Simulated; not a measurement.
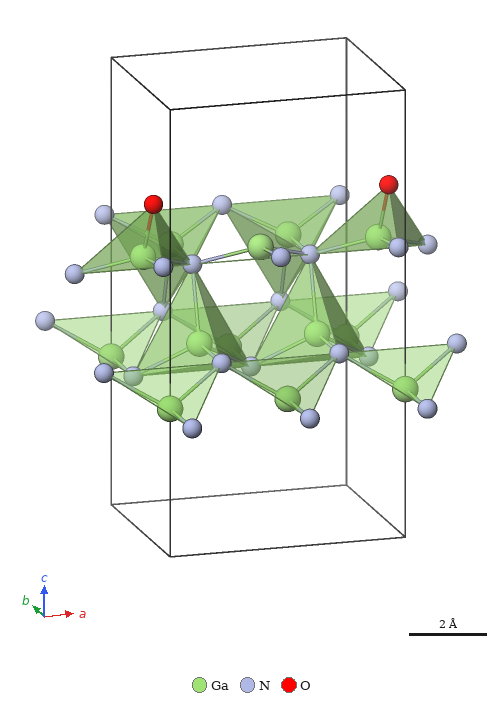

**Figure 1.** The starting structure (polyhedral view of the cell of the calculation, with the vacuum cut short, seen slightly off an axis; polyhedra are completed across the faces of the cell). An atom can appear more than once, as a periodic image.

# Geometry relaxation of Ga8N8O (part 1 of 4)

Ga8N8O (slab, 17 atoms in the cell), computed with DFT PBE, scalar-relativistic, plane waves, PAW, PAW set soft_1, spin-polarised.

The structure derives from an entry of the Crystallography Open Database. The input holds or restrains some coordinates. Forces given for the steps count only the free coordinates.

## The input
```yaml
crystal:
  lattice:
    - [6.4373054514, 0.0, 0.0]
    - [0.0, 5.2434880734, 0.0]
    - [0.0, 0.0, 19.1910778269]
  atoms:
    - { symbol: Ga, position: [0.0, 0.0008659249, 0.2084301901] }
    - { symbol: Ga, position: [0.5, 0.0008659249, 0.2084301901] }
    - { symbol: "N", position: [0.0, 0.6241340751, 0.2084301901] }
    - { symbol: "N", position: [0.5, 0.6241340751, 0.2084301901] }
    - { symbol: Ga, position: [0.25, 0.5008659249, 0.2568456578] }
    - { symbol: Ga, position: [0.75, 0.5008659249, 0.2568456578] }
    - { symbol: "N", position: [0.25, 0.1241340751, 0.2568456578] }
    - { symbol: "N", position: [0.75, 0.1241340751, 0.2568456578] }
    - { symbol: Ga, position: [0.25, 0.9918618156, 0.3610150164] }
    - { symbol: Ga, position: [0.75, 0.9918618156, 0.3610150164] }
    - { symbol: "N", position: [0.25, 0.6214454689, 0.360282998] }
    - { symbol: "N", position: [0.75, 0.6214454689, 0.360282998] }
    - { symbol: Ga, position: [0.0, 0.4623164221, 0.3897090819] }
    - { symbol: Ga, position: [0.5, 0.4623164221, 0.3897090819] }
    - { symbol: "N", position: [0.0, 0.1155219646, 0.4007632034] }
    - { symbol: "N", position: [0.5, 0.1155219646, 0.4007632034] }
    - { symbol: O, position: [0.0, 0.2821886313, 0.4770690354], spin: 2.0 }
basis:
  ecutwfc: 420
kpoints:
  mp_grid: { grid: [4, 5, 1] }
hamiltonian:
  xc: pbe
  pseudopotentials: { kind: paw, paw: { folder: soft_1 } }
scf:
  occupations: { method: gaussian, width: 0.05 }
output:
  forces: true
  eigenvalues: true
  populations: true
  write_density: true
  write_potential: true
  elf: true
  volumetric_format: npy
magnetization:
  spin_polarized: true
relax:
  adjacent_minimum: "off"
  f_tol: 0.025
  max_steps: 16
  constraints:
    - { sites: [0, 1, 2, 3, 4, 5, 6, 7, 8, 9, 10, 11, 12, 13, 14, 15] }
    - { sites: [16], fix: xy }
efield:
  axis: 3
  dipole_correction: true
  ramp_width: 0.04
```

Launch command:
```bash
dft run input.yaml --threads 4 --pin off --max-ram 12288MiB --backend cpu --events-out ev --progress --plain --runs-dir out
```

## Log
```
Engine: dft, aarch64-unknown-linux-gnu
Pseudopotentials: kind: paw
Pseudopotential: Ga, paw, valence charge 13, recommended cutoff 420 eV (normal), [file]
Pseudopotential: N, paw, valence charge 5, recommended cutoff 420 eV (normal), [file]
Pseudopotential: O, paw, valence charge 6, recommended cutoff 420 eV (normal), [file]
Functional definition: PBE
  parameter kappa = 0.804
  parameter beta = 0.06672455060314922
  exchange = pbe_x(kappa = kappa, mu = beta*pi^2/3)
  correlation = pbe_c(beta = beta)
Crystal: 17 atoms, lattice volume = 647.774 Å³
Basis set: ecut = 420 eV, 12697 PW (Γ), exchange–correlation on 90×72×270 points (8 copies of the dense FFT grid, shifted against one another)
Bands: 93, of which v1, the nominal top of the filled ones, is band 75 counted from 1 (74 counted from 0)
Symmetry: 2 space group operations
k-points: 9 of 20 (time reversal used)
Non-local potential: Ga, projectors of the file, l = 0: 2, l = 1: 2, l = 2: 3, l = 3: 1
Non-local potential: N, projectors of the file, l = 0: 2, l = 1: 2, l = 2: 1
Non-local potential: O, projectors of the file, l = 0: 2, l = 1: 2, l = 2: 1
PAW form: soft (Blöchl's): semilocal exchange-correlation on the pseudo side does not see the compensation charge
PAW one-centre angular grid: Ga, 590 points (default); XC on 64 Gauss nodes
PAW one-centre angular grid: N, 110 points (default); XC on 64 Gauss nodes
PAW one-centre angular grid: O, 110 points (default); XC on 64 Gauss nodes
Initial density: superposition of atomic densities (neutral atoms: chi_scale 0, normalization atom)
Starting moments: Σ|m| = 2 μB on 1 of 17 sites
Initial wavefunctions: pseudopotential atomic-orbital guess
Functional: x = pbe(κ = 0.804, μ = 0.2195149727645171), c = pbe(β = 0.06672455060314922)
SCF iter   1: F=—  HF=-33917.308389 eV  |F-HF|=—  |Δ(HF+E_count)|=         —  Δρ=5.27e-2 (↑4.68e-2 ↓5.27e-2)  dr2=6.57e1  dr2_m=2.45e0  M=0.000 μB ∫|m|=0.634 μB  β_m=0.30  ethr=3.10e-3  p=0.000 e·Å  D=6.01e-6 V/Å  ΔV_dip=-0.00 eV  dr2_dipole=3.91e-1  V_vac-E_F(+/−)=8.16/8.16 eV  ⟨swp⟩=6.7  Hψ=6795  notcnv=0  defer=77
efield: sawtooth ramp at fractional position 0.8227 (placed from the atoms, in the widest stretch of the axis that holds none; the zero of the levels goes with the place), width 0.0400; the density the first Hamiltonian is built on has a dipole p = 0.000 e·Å; the dipole correction subtracts the counter field D = 6.01e-6 V/Å, which shifts the + side's vacuum level by -0.00 eV against the − side's; the planar-averaged density in the ramp window peaks in size at 5.5e-6 e/Å³
preconditioner: auto → Resta (q_TF=auto, 2.138 Å⁻¹)  ε∞=2.4  [insulator: Δε(μ)=1.131 eV  Ē_g=15.106 eV  σ=0.050 eV  W_gap=1.00  n_scr=102 (ndim 8)  ℏωp=17.9 eV  f_vac=0.617  D(μ)=0.00/eV (n_scr^D=0)  ε∞_Penn≈2.4  vacuum switching on, ρ_ref=1.7e-2 e/Å³]
spin=Collinear: Resta preconditioning applied to the charge; magnetization (m = ρ↑ − ρ↓) channel mixes plain (no charge-response kernel on spin).
SCF iter   2: F=—  HF=-33901.811412 eV  |F-HF|=—  |Δ(HF+E_count)|=    1.55e1  Δρ=2.48e-2 (↑2.21e-2 ↓2.48e-2)  dr2=8.12e0  dr2_m=1.32e0  M=0.000 μB ∫|m|=0.553 μB  β_m=0.30  ethr=3.10e-3  p=-0.271 e·Å  D=-7.57e-2 V/Å  ΔV_dip=1.45 eV  dr2_dipole=2.39e-2  V_vac-E_F(+/−)=7.47/6.02 eV  ⟨swp⟩=3.0  Hψ=3558  notcnv=0  defer=241  κ⁻¹=1.0e0(r=1)
SCF iter   3: F=—  HF=-33900.492576 eV  |F-HF|=—  |Δ(HF+E_count)|=    1.32e0  Δρ=1.56e-2 (↑1.56e-2 ↓1.50e-2)  dr2=1.35e0  dr2_m=7.34e-1  M=0.000 μB ∫|m|=0.471 μB  β_m=0.30  ethr=3.10e-3  p=-0.379 e·Å  D=-1.06e-1 V/Å  ΔV_dip=2.03 eV  dr2_dipole=2.06e-2  V_vac-E_F(+/−)=6.98/4.95 eV  ⟨swp⟩=2.6  Hψ=2452  notcnv=0  defer=244  κ⁻¹=1.4e-2(r=2)
SCF iter   4: F=—  HF=-33900.528151 eV  |F-HF|=—  |Δ(HF+E_count)|=   3.56e-2  Δρ=9.39e-3 (↑9.31e-3 ↓9.39e-3)  dr2=3.14e-1  dr2_m=4.21e-1  M=0.000 μB ∫|m|=0.388 μB  β_m=0.30  ethr=9.00e-4  p=-0.287 e·Å  D=-8.03e-2 V/Å  ΔV_dip=1.54 eV  dr2_dipole=1.27e-2  V_vac-E_F(+/−)=6.60/5.06 eV  ⟨swp⟩=3.1  Hψ=2025  notcnv=0  defer=244  κ⁻¹=6.5e-3(r=3)
SCF iter   5: F=—  HF=-33900.590844 eV  |F-HF|=—  |Δ(HF+E_count)|=   6.27e-2  Δρ=6.94e-3 (↑6.94e-3 ↓6.29e-3)  dr2=4.06e-2  dr2_m=2.46e-1  M=0.000 μB ∫|m|=0.324 μB  β_m=0.30  ethr=2.09e-4  p=-0.317 e·Å  D=-8.86e-2 V/Å  ΔV_dip=1.70 eV  dr2_dipole=9.90e-4  V_vac-E_F(+/−)=6.51/4.81 eV  ⟨swp⟩=2.0  Hψ=2363  notcnv=0  defer=252  κ⁻¹=1.3e-3(r=4)
SCF iter   6: F=—  HF=-33900.641572 eV  |F-HF|=—  |Δ(HF+E_count)|=   5.07e-2  Δρ=5.04e-3 (↑4.99e-3 ↓5.04e-3)  dr2=6.97e-3  dr2_m=1.48e-1  M=0.000 μB ∫|m|=0.268 μB  β_m=0.30  ethr=2.71e-5  p=-0.328 e·Å  D=-9.15e-2 V/Å  ΔV_dip=1.76 eV  dr2_dipole=2.09e-4  V_vac-E_F(+/−)=6.49/4.74 eV  ⟨swp⟩=2.1  Hψ=2825  notcnv=0  defer=252  κ⁻¹=1.8e-4(r=5)
SCF iter   7: F=—  HF=-33900.671194 eV  |F-HF|=—  |Δ(HF+E_count)|=   2.96e-2  Δρ=3.92e-3 (↑3.92e-3 ↓3.91e-3)  dr2=1.90e-3  dr2_m=9.05e-2  M=0.000 μB ∫|m|=0.222 μB  β_m=0.30  ethr=4.65e-6  p=-0.334 e·Å  D=-9.34e-2 V/Å  ΔV_dip=1.79 eV  dr2_dipole=7.86e-6  V_vac-E_F(+/−)=6.50/4.71 eV  ⟨swp⟩=2.1  Hψ=2830  notcnv=0  defer=252
Mixer restart at iter 7: flushing history
spin-set hold released at iteration 7 (site moments contracting): the magnetisation degrees of freedom join the quasi-Newton model from the next iteration; the mixer history was flushed
SCF iter   8: F=—  HF=-33900.688742 eV  |F-HF|=—  |Δ(HF+E_count)|=   1.75e-2  Δρ=3.10e-3 (↑3.06e-3 ↓3.10e-3)  dr2=9.93e-4  dr2_m=5.62e-2  M=0.000 μB ∫|m|=0.185 μB  β_m=0.30  ethr=1.27e-6  p=-0.333 e·Å  D=-9.30e-2 V/Å  ΔV_dip=1.78 eV  dr2_dipole=1.39e-7  V_vac-E_F(+/−)=6.50/4.71 eV  ⟨swp⟩=2.8  Hψ=2986  notcnv=0  defer=252  κ⁻¹=1.0e0(r=1)
density mixer auto → broyden: gapped, with many states about μ (density of states about μ 0.34 of a free-electron gas's, 102 screened modes)
SCF iter   9: F=—  HF=-33900.718264 eV  |F-HF|=—  |Δ(HF+E_count)|=   2.95e-2  Δρ=5.83e-4 (↑5.83e-4 ↓4.95e-4)  dr2=2.70e-4  dr2_m=1.66e-3  M=0.000 μB ∫|m|=0.050 μB  β_m=0.30  ethr=6.62e-7  p=-0.333 e·Å  D=-9.30e-2 V/Å  ΔV_dip=1.78 eV  dr2_dipole=1.47e-5  V_vac-E_F(+/−)=6.48/4.70 eV  ⟨swp⟩=4.0  Hψ=4406  notcnv=0  defer=252  κ⁻¹=2.6e-3(r=2)
SCF iter  10: F=—  HF=-33900.719005 eV  |F-HF|=—  |Δ(HF+E_count)|=   7.41e-4  Δρ=4.33e-4 (↑4.15e-4 ↓4.33e-4)  dr2=6.88e-5  dr2_m=1.04e-3  M=0.000 μB ∫|m|=0.039 μB  β_m=0.30  ethr=1.80e-7  p=-0.331 e·Å  D=-9.26e-2 V/Å  ΔV_dip=1.78 eV  dr2_dipole=1.04e-6  V_vac-E_F(+/−)=6.48/4.70 eV  ⟨swp⟩=2.1  Hψ=3235  notcnv=0  defer=252  κ⁻¹=1.1e-3(r=3)
SCF iter  11: F=—  HF=-33900.720247 eV  |F-HF|=—  |Δ(HF+E_count)|=   1.24e-3  Δρ=9.94e-5 (↑9.94e-5 ↓9.85e-5)  dr2=3.04e-5  dr2_m=5.08e-5  M=0.000 μB ∫|m|=0.009 μB  β_m=0.30  ethr=4.59e-8  p=-0.332 e·Å  D=-9.27e-2 V/Å  ΔV_dip=1.78 eV  dr2_dipole=8.03e-7  V_vac-E_F(+/−)=6.48/4.70 eV  ⟨swp⟩=3.6  Hψ=4146  notcnv=0  defer=252  κ⁻¹=6.1e-5(r=4)
SCF iter  12: F=—  HF=-33900.720289 eV  |F-HF|=—  |Δ(HF+E_count)|=   4.26e-5  Δρ=4.79e-5 (↑4.79e-5 ↓4.25e-5)  dr2=8.07e-6  dr2_m=1.01e-5  M=0.000 μB ∫|m|=0.004 μB  β_m=0.30  ethr=1.04e-8  p=-0.332 e·Å  D=-9.28e-2 V/Å  ΔV_dip=1.78 eV  dr2_dipole=2.03e-7  V_vac-E_F(+/−)=6.48/4.70 eV  ⟨swp⟩=25.9  Hψ=20563  notcnv=0  κ⁻¹=2.3e-5(r=5)
SCF iter  13: F=—  HF=-33900.720299 eV  |F-HF|=—  |Δ(HF+E_count)|=   1.00e-5  Δρ=2.42e-5 (↑2.35e-5 ↓2.42e-5)  dr2=9.73e-7  dr2_m=3.05e-6  M=0.000 μB ∫|m|=0.002 μB  β_m=0.30  ethr=5.38e-9  p=-0.332 e·Å  D=-9.28e-2 V/Å  ΔV_dip=1.78 eV  dr2_dipole=7.80e-10  V_vac-E_F(+/−)=6.48/4.70 eV  ⟨swp⟩=13.9  Hψ=15017  notcnv=0  κ⁻¹=2.0e-5(r=6)
SCF iter  14: F=—  HF=-33900.720303 eV  |F-HF|=—  |Δ(HF+E_count)|=   4.07e-6  Δρ=1.19e-5 (↑1.19e-5 ↓1.18e-5)  dr2=2.66e-7  dr2_m=7.51e-7  M=0.000 μB ∫|m|=0.001 μB  β_m=0.30  ethr=6.49e-10  p=-0.332 e·Å  D=-9.28e-2 V/Å  ΔV_dip=1.78 eV  dr2_dipole=2.58e-9  V_vac-E_F(+/−)=6.48/4.70 eV  ⟨swp⟩=13.2  Hψ=14138  notcnv=0  κ⁻¹=9.4e-6(r=7)
SCF iter  15: F=—  HF=-33900.720305 eV  |F-HF|=—  |Δ(HF+E_count)|=   1.15e-6  Δρ=4.73e-6 (↑4.73e-6 ↓4.40e-6)  dr2=6.33e-8  dr2_m=1.05e-7  M=0.000 μB ∫|m|=0.000 μB  β_m=0.30  ethr=1.77e-10  p=-0.332 e·Å  D=-9.28e-2 V/Å  ΔV_dip=1.78 eV  dr2_dipole=1.20e-9  V_vac-E_F(+/−)=6.48/4.70 eV  ⟨swp⟩=12.8  Hψ=13594  notcnv=0  κ⁻¹=1.6e-6(r=8)
SCF iter  16: F=-33900.720305 eV  HF=-33900.720305 eV  |F-HF|=9.67e-9  |Δ(HF+E_count)|=   1.31e-7  Δρ=1.70e-6 (↑1.62e-6 ↓1.70e-6)  dr2=9.47e-9  dr2_m=1.36e-8  M=0.000 μB ∫|m|=0.000 μB  ethr=4.22e-11  p=-0.332 e·Å  D=-9.28e-2 V/Å  ΔV_dip=1.78 eV  dr2_dipole=1.05e-10  V_vac-E_F(+/−)=6.48/4.70 eV  ⟨swp⟩=10.2  Hψ=12142  notcnv=0
WARN: the starting moments were not kept: the SCF closed with an absolute magnetisation of 1.2e-4 μB, where they sum to 2 μB in size (1 site). That is at most 0.1 of that sum. Measured as dr2_m measures the in/out step, that magnetisation stands 2.1e-9 eV from none, at or under the dr2_threshold of 1.6e-5 eV: it is no larger than a step whose dr2_m would equal this threshold. The system may hold no moment; this SCF shows only that its start led to no more than that. To try another start: raise the starting moments (crystal.atoms[].spin, magnetization.per_species, magnetization.initial_magnetization, or on a non-collinear deck that types none of these the spinor_matrix: blocks that start its atoms; where the total moment is fixed, keep their sum and leave initial_magnetization as it is; typed ones take the place of any that the run laid by itself, positive ones on a crystal's lanthanoids without a Hubbard term where scf.initial_density.shell_occupations: [] is typed) or, if the notice of its spin-set hold's release reads "site moments contracting" or "site moments show no strong build", lengthen the hold (scf.mixing.spin_hold: { on: { confirm: 4 } }). Each may lead to a state that holds a moment. A second SCF, from the converged charge density, with the starting moments and any scf.initial_density.shell_occupations laid on it anew, would have followed, and was not run: the deck does not ask for one (magnetization.retry_lost_moments is false, the default). To let it run, set magnetization.retry_lost_moments: true and run the deck again, where that key's refused combinations let it; where memory then withholds it, that run's warning says so.
SCF 1 converged in 16 iterations: F = -33900.720305 eV  dr2 = 9.47e-9
  greatest PAW one-centre occupation: 0.996 electrons in one spin orbital (limit 2), on the Ga atom at site 12 (counted from 0), in its partial waves of l = 2
relax step   1: F+E_penalty+E_count = -33900.72030479 eV  Δ(F+E_penalty+E_count) = +0.000e0 eV  max|allowed force component| = 2.333e0 eV/Å  Δτ_max = 0.0000 Å  (16 SCF iters, dr2 threshold 1.56e-5 eV, accepted)
Initial density: handed on by an earlier stage of this run
Starting moments: Σ|m| = 2 μB on 1 of 17 sites; this step starts from the density that it was given
Initial wavefunctions: those handed on with the density
iter 1 solved again at ethr=3.38e-5 eV; its pass at ethr=3.10e-3 eV (dr2=5.07e-2 eV) is discarded
```

Time and hardware: the PBE relaxation behind this (17 atoms in its input) took 5.1 min of wall time on 4 threads of Arm Neoverse V2, with a peak memory of 1.9 GiB. The host was shared, so the time is rough. The program was a development build.
